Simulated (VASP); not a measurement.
# NbAs2 with r2SCAN + rVV10: from relaxation to properties, part 2 of 2

How well does r2SCAN + rVV10 reproduce what experiment finds for NbAs2? The cell is relaxed first, and properties follow on it. The start is a cell from a database of measured crystal structures.

VASP 6.6.1, plane waves and PAW; the level of theory is named at each step.

So far. Step 5 (Total and projected DOS (r2SCAN + rVV10)): The finer mesh and the other smearing move the Fermi level by -0.03 eV from the 6×6×3 run, a small shift, which tests the Fermi level alone. Of the states within 0.3 eV of the Fermi level, the largest shares in the PAW spheres are Nb d 44 % and As p 21 %. The rest lies in smaller channels or between the spheres. Step 6 (Vibrations at Γ (r2SCAN + rVV10)): The three acoustic modes lie within 0.1 cm⁻¹ of zero, and all others are real.

The database entry behind the starting cell differs from later determinations by our own check (b about 0.4 % long), so it need not match the best structure at ambient conditions.

### Step 7. Band structure (r2SCAN + rVV10 + SOC)

This step: r2SCAN with rVV10, spin-orbit coupling; plane waves and PAW (Nb_sv, As) (VASP 6.6.1).

Levels along the symmetry lines show where the bands peak and cross; KPOINTS_OPT computes them in the converged potential. Spin-orbit coupling needs spinors and the noncollinear program, where each band holds one electron.

INCAR

```
SYSTEM = NbAs2
PREC = Accurate
ENCUT = 400
EDIFF = 1E-06
NELM = 100
ISMEAR = 0
SIGMA = 0.05
LREAL = .FALSE.
ALGO = Normal
METAGGA = R2SCAN
LUSE_VDW = .TRUE.
IVDW_NL = 2
BPARAM = 11.95
CPARAM = 0.0093
LASPH = .TRUE.
LNONCOLLINEAR = .TRUE.
MAGMOM = 0 0 0 0 0 0 0 0 0 0 0 0 0 0 0 0 0 0
NBANDS = 58
GGA_COMPAT = .FALSE.
LSORBIT = .TRUE.
LMAXMIX = 4
LORBIT = 11
LWAVE = .FALSE.
LCHARG = .FALSE.
KPAR = 4
```

POSCAR

```
NbAs2
1.0
    4.6809523374     -1.7011374916     -0.0061654394
    4.6809523374      1.7011374916     -0.0061654394
   -3.8373693139      0.0000000000      6.8079391308
Nb As
2 4
Direct
    0.1575027199      0.1575027199      0.1965739402
    0.8424972801      0.8424972801      0.8034260598
    0.4053917788      0.4053917788      0.1061321496
    0.5946082212      0.5946082212      0.8938678504
    0.8596096323      0.8596096323      0.4715969681
    0.1403903677      0.1403903677      0.5284030319
```

KPOINTS

```
Automatic mesh
0
Gamma
5 5 3
0 0 0
```

KPOINTS_OPT

```
Line mode
16
Line-mode
Reciprocal
  0.00000000   0.00000000   0.50000000 X
  0.00000000   0.00000000   0.00000000 GAMMA

  0.00000000   0.00000000   0.00000000 GAMMA
  0.50000000   0.50000000  -0.50000000 Y

  0.50000000   0.50000000   0.00000000 L
  0.00000000   0.00000000   0.00000000 GAMMA

  0.00000000   0.00000000   0.00000000 GAMMA
 -0.50000000   0.00000000   0.00000000 Z

 -0.50000000   0.00000000   0.50000000 N
  0.00000000   0.00000000   0.00000000 GAMMA

  0.00000000   0.00000000   0.00000000 GAMMA
  0.00000000   0.50000000  -0.50000000 M

  0.00000000   0.50000000   0.00000000 R
  0.00000000   0.00000000   0.00000000 GAMMA
```

The projector-augmented-wave data sets are Nb_sv and As (PBE family, release 64).

Launch:

```
mpirun -np 4 vasp_ncl
```

Run time: 19 min. Hardware: 4 MPI ranks of Intel Xeon Platinum 8488C (Sapphire Rapids), shared host; peak memory 3.6 GiB; 75 min of CPU time.

Numbers from this step:

* bands: 58
* irreducible k-points: 24
* free energy (TOTEN): -111.6644 eV
* Fermi energy: 8.138 eV
* pressure: -0.05468 GPa

On-site spin-orbit energy by atom:

| atom | on-site spin-orbit energy (eV) |
| --- | --- |
| Nb1 | -0.166 |
| Nb2 | -0.166 |
| As3 | -0.025 |
| As4 | -0.025 |
| As5 | -0.025 |
| As6 | -0.025 |

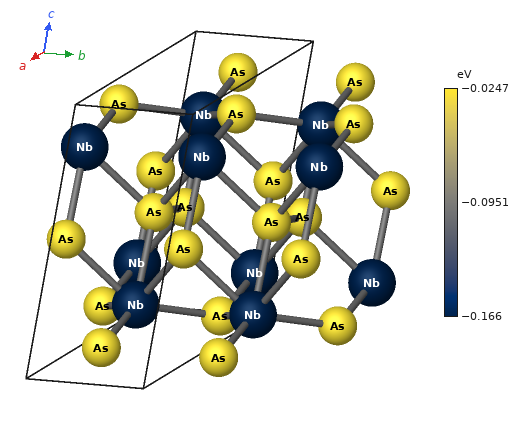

Atoms coloured by on-site spin-orbit energy. 1×2×1 conventional cells are drawn. Some periodic images of atoms are drawn too.

The electronic bands at the labelled points (eV, zero at the Fermi level; # counts the bands kept):

| point | #21 | #22 | #23 | #24 | #25 | #26 | #27 | #28 |
| --- | --- | --- | --- | --- | --- | --- | --- | --- |
| X | -0.64 | -0.64 | -0.26 | -0.26 | -0.03 | -0.03 | 2.08 | 2.08 |
| Γ | -0.98 | -0.98 | -0.31 | -0.31 | 0.83 | 0.83 | 1.35 | 1.35 |
| Y | -0.73 | -0.73 | 0.03 | 0.03 | 0.55 | 0.55 | 1.27 | 1.27 |
| jump to L | -0.29 | -0.29 | -0.11 | -0.11 | 0.47 | 0.47 | 0.79 | 0.79 |
| Γ | -0.98 | -0.98 | -0.31 | -0.31 | 0.83 | 0.83 | 1.35 | 1.35 |
| Z | -1.56 | -1.56 | -1.08 | -1.08 | 1.59 | 1.59 | 2.17 | 2.17 |
| jump to N | -1.59 | -1.59 | -0.80 | -0.80 | 0.63 | 0.63 | 1.37 | 1.37 |
| Γ | -0.98 | -0.98 | -0.31 | -0.31 | 0.83 | 0.83 | 1.35 | 1.35 |
| M | -1.59 | -1.59 | -0.80 | -0.80 | 0.63 | 0.63 | 1.37 | 1.37 |
| jump to R | -1.56 | -1.56 | -1.08 | -1.08 | 1.59 | 1.59 | 2.17 | 2.17 |
| Γ | -0.98 | -0.98 | -0.31 | -0.31 | 0.83 | 0.83 | 1.35 | 1.35 |

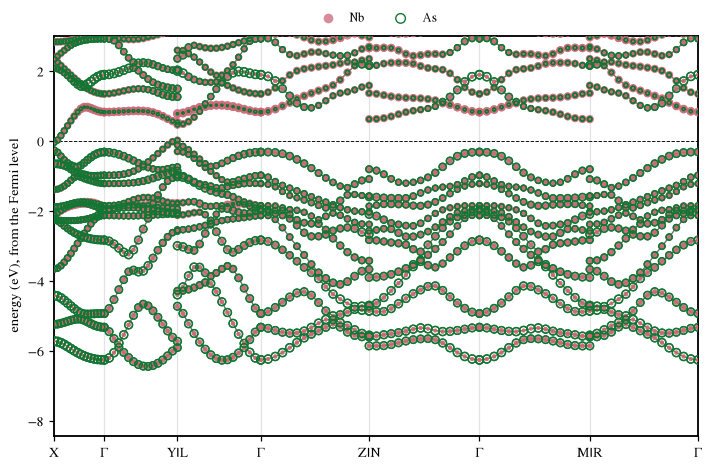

Electronic bands along the path; dots are coloured as in the legend, and their area grows with the weight.

There is no gap at this level; the bands overlap by 0.06 eV.

### Step 8. Results

```yaml
relaxed_volume: 18.06 Å³/atom
relaxed_conventional_cell_a_b_c: 9.362, 3.402, 7.815 Å; angles 90.0, 119.5, 90.0°
space_group_after_relaxing_within_0p02_a: C2/m (No. 12)
band_gap: none; bands overlap by 0.06 eV
dos_at_the_fermi_level: 0.0108 states/eV/cell
highest_zone_centre_mode: 294 cm⁻¹
band_gap_r2scan_rvv10_soc: none; bands overlap by 0.06 eV
```

With r2SCAN + rVV10, NbAs2 relaxes to 18.06 Å³/atom in space group C2/m (held by the symmetry of the run) and has bands that overlap by only 0.06 eV (a semimetal, or a small gap that this level closes). Against the listed cell the volume lies +0.3 % (a -0.1 %, b +0.2 %, c +0.2 %). Bands along the symmetry lines (r2SCAN + rVV10): Of the bands kept, 1 crosses the Fermi level on this path. Vibrations at Γ (r2SCAN + rVV10): The highest mode in this list at Γ, 294.3 cm⁻¹, has its largest share on Nb (56 % of the kinetic energy). Band structure (r2SCAN + rVV10 + SOC): Of the bands kept, 4 cross the Fermi level on this path (spinor bands, one electron each). Modes at Γ alone can't show that the crystal is stable at other wave vectors. No search among competing phases was made, and a listed structure need not be the one stable at ambient conditions. All values are for a static lattice at zero temperature.

Calculation against experiment:

| quantity | measured | r2SCAN with rVV10 |
| --- | --- | --- |
| lattice constant a (Å) | 9.3556 | 9.362 (+0.1 %) |
| lattice constant c (Å) | 7.7967 | 7.815 (+0.2 %) |

Measured values from arxiv:1603.04056 (2016).

Verdict: The lattice constant a is off by +0.1 %: good agreement. The lattice constant c is off by +0.2 %: good agreement. The grades are ours: good and fair within 0.7 and 1.5 % for the lattice constant a and 0.8 and 2 % for the lattice constant c. For lattice constants the calculation has a static lattice, without zero-point motion or thermal expansion.

[Lines on the potential files, build, host, timing and source positions are cut from VASP's logs without a mark.]

[Logs are printed without paths, hosts, clocks, repeated set-up lines and the standing remarks that a program may print on its own settings, such as how far it seeks lower states.]

[Hosts, paths, dates, database ids (printed as entryN), source tags and the programs' standing remarks are cut or masked in the printed files.]

[A measured line is paired with the nearest computed mode of its activity, which favours agreement.]

[In band tables of VASP the shares of atoms and orbitals are scaled to a sum of 1 inside the atoms' spheres.]
